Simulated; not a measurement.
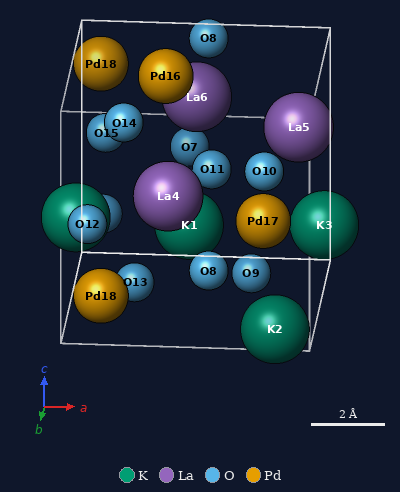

The input geometry (spheres-only view of the cell of the calculation, seen at an oblique angle; atoms are numbered from 1 in the order of the input). An atom can appear more than once, as a periodic image.

Run report: KLaPdO3, molecular dynamics (part 1 of 5)

System: KLaPdO3 (disordered cell, 18 atoms in the cell).
Method: DFT PBE, scalar-relativistic, plane waves, PAW, no spin polarisation.

The structure derives from an entry of the Crystallography Open Database. It belongs to a series of runs on one base structure; here: melt, thermostat set to 3794 K. Figures and captions count atoms from 1; the log counts them from 0 in places.

Input file
```yaml
crystal:
  lattice:
    - [6.8533855126, 0.0, 0.0]
    - [0.0, 6.8533855126, 0.0]
    - [0.0, 0.0, 6.8533855126]
  atoms:
    - { symbol: K, position: [0.4952666086, 0.7610429897, 0.4328419866] }
    - { symbol: K, position: [0.8553533125, 0.9329462042, 0.0629952889] }
    - { symbol: K, position: [0.0324454242, 0.6783955158, 0.4176540185] }
    - { symbol: La, position: [0.3635473293, 0.1969616327, 0.331294073] }
    - { symbol: La, position: [0.8880059335, 0.1888619862, 0.6422075618] }
    - { symbol: La, position: [0.5097746207, 0.5647147666, 0.9084550969] }
    - { symbol: O, position: [0.5077509493, 0.875337742, 0.8156962701] }
    - { symbol: O, position: [0.5290096396, 0.2233481536, 0.0264588939] }
    - { symbol: O, position: [0.7329349838, 0.6078918211, 0.1721782611] }
    - { symbol: O, position: [0.738551624, 0.0603440444, 0.3961037935] }
    - { symbol: O, position: [0.5559811268, 0.3958609938, 0.5309696928] }
    - { symbol: O, position: [0.0480803246, 0.3035543522, 0.2419912023] }
    - { symbol: O, position: [0.265255033, 0.6313211174, 0.1271462109] }
    - { symbol: O, position: [0.1709911106, 1.0274395023, 0.5755059295] }
    - { symbol: O, position: [0.1379798347, 0.497036099, 0.7143915939] }
    - { symbol: Pd, position: [0.3469994495, 0.1152138601, 0.8160407713] }
    - { symbol: Pd, position: [0.7592260775, 0.3487870332, 0.2965976445] }
    - { symbol: Pd, position: [0.1131770566, 0.4302823757, -0.0148062589] }
basis:
  ecutwfc: 420
kpoints:
  mp_grid: { grid: [1, 1, 1] }
hamiltonian:
  xc: pbe
scf:
  occupations: { method: gaussian, width: 0.1 }
  convergence: { dr2_threshold: 1.0e-06 }
output:
  forces: true
  stress: true
  eigenvalues: true
md:
  timestep: 2.0
  n_steps: 240
  ensemble: nvt_langevin
  friction: 0.04
  temperature: 3794
  initial_velocities: maxwell_boltzmann
  seed: 390479
```

Machine: 8 threads of Arm Neoverse V1, 24 GiB of memory available, shared host.

Launched with:
```bash
dft run input.yaml --threads 8 --pin off --max-ram 14336MiB --backend cpu --events-out ev --progress --plain --runs-dir out
```

What the program printed
```
Warning: md: disabling space-group detection — thermal motion breaks the input geometry's symmetry, so no spatial operation reduces the k-mesh or symmetrises the density; time reversal is kept, so that k and −k are solved as one point where they differ and the mesh holds both, and exact exchange and, on two spinor components, a DFT+U term hold to it where the run has them: on two components no moment then forms, and a state that bears one, which a typed moment (crystal.atoms[].spin; refused beside efield: under a hybrid functional) reaches, can lie lower, under hf by electronvolts; crystal.symmetry.detect: false (a key that needs symmetry detection or time reversal refuses this as the deck is read) with time_reversal: false beside it drops time reversal too
Warning: scf.convergence.dr2_threshold = 1e-6 eV is looser than this run's default, which is 1e-7 eV or tighter. The error in the forces grows as the threshold's square root, so leave the key out unless less accurate forces are enough
Warning: output.stress: scf.convergence.dr2_threshold = 1e-6 eV is looser than the 1.8e-9 eV advised for a printed stress (1e-10 eV for each atom of the cell: 18). What an SCF threshold leaves in a stress goes as its square root, and in the free energy as the threshold itself, and one threshold admits the most on a small cell: of the crystals measured, under no hybrid functional and no lock of the moments, on runs that ended without the residual-converged pass, on stresses that held no estimate of that error, the worst erred by over 100 MPa in a component at 1e-7 eV an atom and by under 5 at 1e-10. Set scf.convergence.dr2_threshold to 1.8e-9 eV or tighter. The threshold is an SCF's pass mark: one that does not reach it within its budget of iterations ends unconverged, or closes short of it on a stop that the run arms, and scf.convergence.dr2_threshold's page says what that costs each kind of run
Engine: dft, aarch64-unknown-linux-gnu
Pseudopotentials: kind: paw
Pseudopotential: K, paw, valence charge 9, recommended cutoff 420 eV (normal), K.paw
Pseudopotential: La, paw, valence charge 11, recommended cutoff 420 eV (normal), La.paw
Pseudopotential: O, paw, valence charge 6, recommended cutoff 420 eV (normal), O.paw
Pseudopotential: Pd, paw, valence charge 18, recommended cutoff 420 eV (normal), Pd.paw
Functional definition: PBE
  parameter kappa = 0.804
  parameter beta = 0.06672455060314922
  exchange = pbe_x(kappa = kappa, mu = beta*pi^2/3)
  correlation = pbe_c(beta = beta)
Crystal: 18 atoms, lattice volume = 321.896 Å³
Basis set: ecut = 420 eV, 6355 PW (Γ), exchange–correlation on 96×96×96 points (8 copies of the dense FFT grid, shifted against one another)
Bands: 102, of which v1, the nominal top of the filled ones, is band 84 counted from 1 (83 counted from 0)
Symmetry: 1 space group operations
k-points: 1
Non-local potential: K, projectors of the file, l = 0: 3, l = 1: 2, l = 2: 2
Non-local potential: La, projectors of the file, l = 0: 3, l = 1: 2, l = 2: 2, l = 3: 3
Non-local potential: O, projectors of the file, l = 0: 2, l = 1: 2, l = 2: 1
Non-local potential: Pd, projectors of the file, l = 0: 2, l = 1: 2, l = 2: 2, l = 3: 1
PAW form: soft (Blöchl's): semilocal exchange-correlation on the pseudo side does not see the compensation charge
PAW one-centre angular grid: K, 110 points (default); XC on 64 Gauss nodes
PAW one-centre angular grid: La, 590 points (default); XC on 64 Gauss nodes
PAW one-centre angular grid: O, 110 points (default); XC on 64 Gauss nodes
PAW one-centre angular grid: Pd, 590 points (default); XC on 64 Gauss nodes
Initial density: superposition of atomic densities (neutral atoms: chi_scale 0, normalization atom), corrected by the library's trained network
Initial wavefunctions: pseudopotential atomic-orbital guess
Functional: x = pbe(κ = 0.804, μ = 0.2195149727645171), c = pbe(β = 0.06672455060314922)
SCF iter   1: F=—  HF=-49395.457462 eV  |F-HF|=—  |Δ(HF+E_count)|=         —  Δρ=1.32e-2  dr2=3.59e-1  ethr=1.77e-3  ⟨swp⟩=8.0  Hψ=415  notcnv=0
preconditioner: auto → Resta (q_TF=auto, 2.448 Å⁻¹)  ε∞=6.0  [insulator: Δε(μ)=0.728 eV  Ē_g=10.596 eV  σ=0.100 eV  W_gap=1.00  n_scr=80 (ndim 8)  ℏωp=23.8 eV  f_vac=0.095  D(μ)=0.00/eV (n_scr^D=0)  ε∞_Penn≈6.0]
SCF iter   2: F=—  HF=-49395.416489 eV  |F-HF|=—  |Δ(HF+E_count)|=   4.10e-2  Δρ=7.54e-3  dr2=1.38e-1  ethr=2.14e-4  ⟨swp⟩=2.0  Hψ=184  notcnv=0
SCF iter   3: F=—  HF=-49395.401146 eV  |F-HF|=—  |Δ(HF+E_count)|=   1.53e-2  Δρ=4.27e-3  dr2=5.46e-2  ethr=8.21e-5  ⟨swp⟩=2.0  Hψ=133  notcnv=0
SCF iter   4: F=—  HF=-49395.395391 eV  |F-HF|=—  |Δ(HF+E_count)|=   5.76e-3  Δρ=1.60e-3  dr2=9.72e-3  ethr=3.25e-5  ⟨swp⟩=3.0  Hψ=170  notcnv=0
SCF iter   5: F=—  HF=-49395.394356 eV  |F-HF|=—  |Δ(HF+E_count)|=   1.04e-3  Δρ=6.12e-4  dr2=1.38e-3  ethr=5.79e-6  ⟨swp⟩=2.0  Hψ=125  notcnv=0
SCF iter   6: F=—  HF=-49395.394660 eV  |F-HF|=—  |Δ(HF+E_count)|=   3.04e-4  Δρ=5.73e-4  dr2=1.22e-3  ethr=8.24e-7  ⟨swp⟩=2.0  Hψ=148  notcnv=0
SCF iter   7: F=—  HF=-49395.394599 eV  |F-HF|=—  |Δ(HF+E_count)|=   6.03e-5  Δρ=1.96e-4  dr2=1.25e-4  ethr=7.26e-7  ⟨swp⟩=2.0  Hψ=148  notcnv=0
SCF iter   8: F=—  HF=-49395.394639 eV  |F-HF|=—  |Δ(HF+E_count)|=   3.95e-5  Δρ=8.68e-5  dr2=2.78e-5  ethr=7.46e-8  ⟨swp⟩=2.0  Hψ=160  notcnv=0
SCF iter   9: F=—  HF=-49395.394649 eV  |F-HF|=—  |Δ(HF+E_count)|=   9.73e-6  Δρ=4.18e-5  dr2=7.46e-6  ethr=1.65e-8  ⟨swp⟩=2.0  Hψ=152  notcnv=0
SCF iter  10: F=—  HF=-49395.394652 eV  |F-HF|=—  |Δ(HF+E_count)|=   3.73e-6  Δρ=2.61e-5  dr2=2.78e-6  ethr=4.44e-9  ⟨swp⟩=2.0  Hψ=174  notcnv=0
SCF iter  11: F=-49395.394653 eV  HF=-49395.394653 eV  |F-HF|=2.85e-7  |Δ(HF+E_count)|=   4.76e-7  Δρ=1.18e-5  dr2=5.36e-7  ethr=5.95e-10  ⟨swp⟩=11.0  Hψ=443  notcnv=0
SCF 1 converged in 11 iterations: F = -49395.394653 eV  dr2 = 5.36e-7
  greatest PAW one-centre occupation: 0.999 electrons in one spin orbital (limit 2), on the Pd atom at site 17 (counted from 0), in its partial waves of l = 0
md step     0: t =     0.00 fs  T =  3583.2 K  F+E_penalty+E_count = -49395.39465315 eV  E_kin = 8.337011 eV  P_inst = 3.9813 GPa  (11 SCF iters)
Initial density: handed on by an earlier stage of this run
Initial wavefunctions: those handed on with the density
iter 1 solved again at ethr=4.80e-5 eV; its pass at ethr=3.10e-3 eV (dr2=8.06e-2 eV) is discarded
SCF iter   1: F=—  HF=-49395.318274 eV  |F-HF|=—  |Δ(HF+E_count)|=         —  Δρ=8.29e-3  dr2=7.90e-2  ethr=4.80e-5  ⟨swp⟩=2.0  Hψ=547  notcnv=0
preconditioner: auto → Resta (q_TF=auto, 2.448 Å⁻¹)  ε∞=6.1  [insulator: Δε(μ)=0.606 eV  Ē_g=10.568 eV  σ=0.100 eV  W_gap=1.00  n_scr=80 (ndim 8)  ℏωp=23.8 eV  f_vac=0.095  D(μ)=0.00/eV (n_scr^D=0)  ε∞_Penn≈6.1]
SCF iter   2: F=—  HF=-49395.309391 eV  |F-HF|=—  |Δ(HF+E_count)|=   8.88e-3  Δρ=4.23e-3  dr2=2.38e-2  ethr=4.70e-5  ⟨swp⟩=3.0  Hψ=158  notcnv=0
SCF iter   3: F=—  HF=-49395.308553 eV  |F-HF|=—  |Δ(HF+E_count)|=   8.38e-4  Δρ=2.36e-3  dr2=1.32e-2  ethr=1.42e-5  ⟨swp⟩=2.0  Hψ=141  notcnv=0
SCF iter   4: F=—  HF=-49395.307569 eV  |F-HF|=—  |Δ(HF+E_count)|=   9.83e-4  Δρ=7.43e-4  dr2=1.79e-3  ethr=7.85e-6  ⟨swp⟩=2.0  Hψ=139  notcnv=0
SCF iter   5: F=—  HF=-49395.307464 eV  |F-HF|=—  |Δ(HF+E_count)|=   1.06e-4  Δρ=3.77e-4  dr2=5.57e-4  ethr=1.07e-6  ⟨swp⟩=2.0  Hψ=173  notcnv=0
SCF iter   6: F=—  HF=-49395.307449 eV  |F-HF|=—  |Δ(HF+E_count)|=   1.42e-5  Δρ=2.14e-4  dr2=1.77e-4  ethr=3.32e-7  ⟨swp⟩=2.0  Hψ=127  notcnv=0
SCF iter   7: F=—  HF=-49395.307436 eV  |F-HF|=—  |Δ(HF+E_count)|=   1.30e-5  Δρ=6.74e-5  dr2=2.08e-5  ethr=1.05e-7  ⟨swp⟩=2.0  Hψ=172  notcnv=0
SCF iter   8: F=—  HF=-49395.307445 eV  |F-HF|=—  |Δ(HF+E_count)|=   8.14e-6  Δρ=7.08e-5  dr2=1.78e-5  ethr=1.24e-8  ⟨swp⟩=2.0  Hψ=166  notcnv=0
SCF iter   9: F=-49395.307443 eV  HF=-49395.307443 eV  |F-HF|=3.09e-7  |Δ(HF+E_count)|=   1.44e-6  Δρ=1.52e-5  dr2=9.35e-7  ethr=5.95e-10  ⟨swp⟩=8.0  Hψ=541  notcnv=0
SCF 2 converged in 9 iterations: F = -49395.307443 eV  dr2 = 9.35e-7
[... from here on the iterations of each SCF are left out, up to the last one ...]
md step     1: t =     2.00 fs  T =  3202.2 K  F+E_penalty+E_count = -49395.30744337 eV  E_kin = 7.450514 eV  P_inst = 3.7786 GPa  (9 SCF iters)
[... from here on the SCF iterations and repeated set-up lines of each step are left out, up to the last step ...]
SCF 3 converged in 10 iterations: F = -49395.058424 eV  dr2 = 5.14e-7
md step     2: t =     4.00 fs  T =  3004.8 K  F+E_penalty+E_count = -49395.05842409 eV  E_kin = 6.991198 eV  P_inst = 3.8402 GPa  (10 SCF iters)
SCF 4 converged in 10 iterations: F = -49394.659570 eV  dr2 = 5.22e-7
md step     3: t =     6.00 fs  T =  3544.1 K  F+E_penalty+E_count = -49394.65957048 eV  E_kin = 8.245884 eV  P_inst = 4.5721 GPa  (10 SCF iters)
SCF 5 converged in 11 iterations: F = -49394.064611 eV  dr2 = 2.89e-7
md step     4: t =     8.00 fs  T =  3781.1 K  F+E_penalty+E_count = -49394.06461052 eV  E_kin = 8.797464 eV  P_inst = 5.3139 GPa  (11 SCF iters)
SCF 6 converged in 7 iterations: F = -49393.325312 eV  dr2 = 1.96e-7
md step     5: t =    10.00 fs  T =  3693.8 K  F+E_penalty+E_count = -49393.32531160 eV  E_kin = 8.594329 eV  P_inst = 6.0669 GPa  (7 SCF iters)
SCF 7 converged in 6 iterations: F = -49392.514622 eV  dr2 = 3.32e-7
md step     6: t =    12.00 fs  T =  3730.7 K  F+E_penalty+E_count = -49392.51462199 eV  E_kin = 8.680162 eV  P_inst = 7.0830 GPa  (6 SCF iters)
SCF 8 converged in 8 iterations: F = -49391.802248 eV  dr2 = 1.52e-7
md step     7: t =    14.00 fs  T =  3072.6 K  F+E_penalty+E_count = -49391.80224808 eV  E_kin = 7.149021 eV  P_inst = 7.3783 GPa  (8 SCF iters)
SCF 9 converged in 8 iterations: F = -49391.438935 eV  dr2 = 2.68e-7
md step     8: t =    16.00 fs  T =  3142.6 K  F+E_penalty+E_count = -49391.43893471 eV  E_kin = 7.311921 eV  P_inst = 7.4793 GPa  (8 SCF iters)
SCF 10 converged in 6 iterations: F = -49391.270386 eV  dr2 = 8.19e-7
md step     9: t =    18.00 fs  T =  3088.9 K  F+E_penalty+E_count = -49391.27038617 eV  E_kin = 7.186869 eV  P_inst = 7.0550 GPa  (6 SCF iters)
SCF 11 converged in 8 iterations: F = -49391.216634 eV  dr2 = 9.19e-7
md step    10: t =    20.00 fs  T =  3124.9 K  F+E_penalty+E_count = -49391.21663430 eV  E_kin = 7.270617 eV  P_inst = 6.6095 GPa  (8 SCF iters)
SCF 12 converged in 8 iterations: F = -49391.244161 eV  dr2 = 7.26e-7
md step    11: t =    22.00 fs  T =  3424.8 K  F+E_penalty+E_count = -49391.24416060 eV  E_kin = 7.968300 eV  P_inst = 6.2916 GPa  (8 SCF iters)
SCF 13 converged in 7 iterations: F = -49391.231356 eV  dr2 = 9.19e-7
md step    12: t =    24.00 fs  T =  3303.3 K  F+E_penalty+E_count = -49391.23135597 eV  E_kin = 7.685630 eV  P_inst = 5.8591 GPa  (7 SCF iters)
SCF 14 converged in 8 iterations: F = -49391.185939 eV  dr2 = 8.67e-7
md step    13: t =    26.00 fs  T =  3518.3 K  F+E_penalty+E_count = -49391.18593947 eV  E_kin = 8.185851 eV  P_inst = 5.8861 GPa  (8 SCF iters)
SCF 15 converged in 9 iterations: F = -49391.218794 eV  dr2 = 3.44e-7
md step    14: t =    28.00 fs  T =  3681.0 K  F+E_penalty+E_count = -49391.21879387 eV  E_kin = 8.564401 eV  P_inst = 5.8394 GPa  (9 SCF iters)
SCF 16 converged in 10 iterations: F = -49391.240230 eV  dr2 = 3.83e-7
md step    15: t =    30.00 fs  T =  3146.5 K  F+E_penalty+E_count = -49391.24022993 eV  E_kin = 7.320805 eV  P_inst = 5.4606 GPa  (10 SCF iters)
SCF 17 converged in 8 iterations: F = -49391.153522 eV  dr2 = 4.64e-7
md step    16: t =    32.00 fs  T =  3039.7 K  F+E_penalty+E_count = -49391.15352247 eV  E_kin = 7.072315 eV  P_inst = 5.6228 GPa  (8 SCF iters)
SCF 18 converged in 10 iterations: F = -49390.937413 eV  dr2 = 2.79e-7
md step    17: t =    34.00 fs  T =  3128.7 K  F+E_penalty+E_count = -49390.93741300 eV  E_kin = 7.279528 eV  P_inst = 6.0990 GPa  (10 SCF iters)
SCF 19 converged in 11 iterations: F = -49390.672314 eV  dr2 = 8.29e-7
md step    18: t =    36.00 fs  T =  2572.8 K  F+E_penalty+E_count = -49390.67231404 eV  E_kin = 5.986109 eV  P_inst = 6.1888 GPa  (11 SCF iters)
SCF 20 converged in 9 iterations: F = -49390.449325 eV  dr2 = 5.25e-7
md step    19: t =    38.00 fs  T =  2641.1 K  F+E_penalty+E_count = -49390.44932459 eV  E_kin = 6.144987 eV  P_inst = 6.7410 GPa  (9 SCF iters)
SCF 21 converged in 14 iterations: F = -49390.237217 eV  dr2 = 2.20e-7
md step    20: t =    40.00 fs  T =  3153.2 K  F+E_penalty+E_count = -49390.23721726 eV  E_kin = 7.336394 eV  P_inst = 7.8373 GPa  (14 SCF iters)
SCF 22 converged in 10 iterations: F = -49389.998897 eV  dr2 = 6.35e-7
md step    21: t =    42.00 fs  T =  3375.4 K  F+E_penalty+E_count = -49389.99889727 eV  E_kin = 7.853502 eV  P_inst = 8.9946 GPa  (10 SCF iters)
SCF 23 converged in 12 iterations: F = -49389.748691 eV  dr2 = 2.85e-7
md step    22: t =    44.00 fs  T =  2885.1 K  F+E_penalty+E_count = -49389.74869093 eV  E_kin = 6.712780 eV  P_inst = 9.5624 GPa  (12 SCF iters)
SCF 24 converged in 12 iterations: F = -49389.613007 eV  dr2 = 3.34e-7
md step    23: t =    46.00 fs  T =  2509.8 K  F+E_penalty+E_count = -49389.61300694 eV  E_kin = 5.839556 eV  P_inst = 9.9077 GPa  (12 SCF iters)
SCF 25 converged in 11 iterations: F = -49389.698275 eV  dr2 = 5.37e-7
md step    24: t =    48.00 fs  T =  2882.6 K  F+E_penalty+E_count = -49389.69827483 eV  E_kin = 6.706845 eV  P_inst = 10.3564 GPa  (11 SCF iters)
SCF 26 converged in 10 iterations: F = -49389.851308 eV  dr2 = 6.90e-7
md step    25: t =    50.00 fs  T =  3186.8 K  F+E_penalty+E_count = -49389.85130831 eV  E_kin = 7.414681 eV  P_inst = 10.5096 GPa  (10 SCF iters)
SCF 27 converged in 11 iterations: F = -49390.088213 eV  dr2 = 5.13e-7
md step    26: t =    52.00 fs  T =  3666.3 K  F+E_penalty+E_count = -49390.08821299 eV  E_kin = 8.530295 eV  P_inst = 10.4703 GPa  (11 SCF iters)
SCF 28 converged in 12 iterations: F = -49390.442264 eV  dr2 = 3.32e-7
md step    27: t =    54.00 fs  T =  4532.8 K  F+E_penalty+E_count = -49390.44226408 eV  E_kin = 10.546281 eV  P_inst = 10.2510 GPa  (12 SCF iters)
SCF 29 converged in 12 iterations: F = -49390.646373 eV  dr2 = 3.54e-7
md step    28: t =    56.00 fs  T =  3671.1 K  F+E_penalty+E_count = -49390.64637312 eV  E_kin = 8.541546 eV  P_inst = 8.8269 GPa  (12 SCF iters)
SCF 30 converged in 10 iterations: F = -49390.634760 eV  dr2 = 3.93e-7
md step    29: t =    58.00 fs  T =  3766.2 K  F+E_penalty+E_count = -49390.63475955 eV  E_kin = 8.762735 eV  P_inst = 8.4941 GPa  (10 SCF iters)
SCF 31 converged in 15 iterations: F = -49390.545236 eV  dr2 = 7.87e-7
md step    30: t =    60.00 fs  T =  3468.9 K  F+E_penalty+E_count = -49390.54523646 eV  E_kin = 8.071034 eV  P_inst = 8.0130 GPa  (15 SCF iters)
SCF 32 converged in 12 iterations: F = -49390.474343 eV  dr2 = 2.61e-7
md step    31: t =    62.00 fs  T =  2587.6 K  F+E_penalty+E_count = -49390.47434314 eV  E_kin = 6.020415 eV  P_inst = 7.2634 GPa  (12 SCF iters)
SCF 33 converged in 11 iterations: F = -49390.371715 eV  dr2 = 6.80e-7
md step    32: t =    64.00 fs  T =  2895.5 K  F+E_penalty+E_count = -49390.37171458 eV  E_kin = 6.736874 eV  P_inst = 7.6310 GPa  (11 SCF iters)
SCF 34 converged in 11 iterations: F = -49390.277380 eV  dr2 = 3.23e-7
```

The PBE dynamics run behind this (18 atoms in its input) took 4.3 min on 8 threads of Arm Neoverse V1. The machine was shared, so the time is rough. The program was a development build.
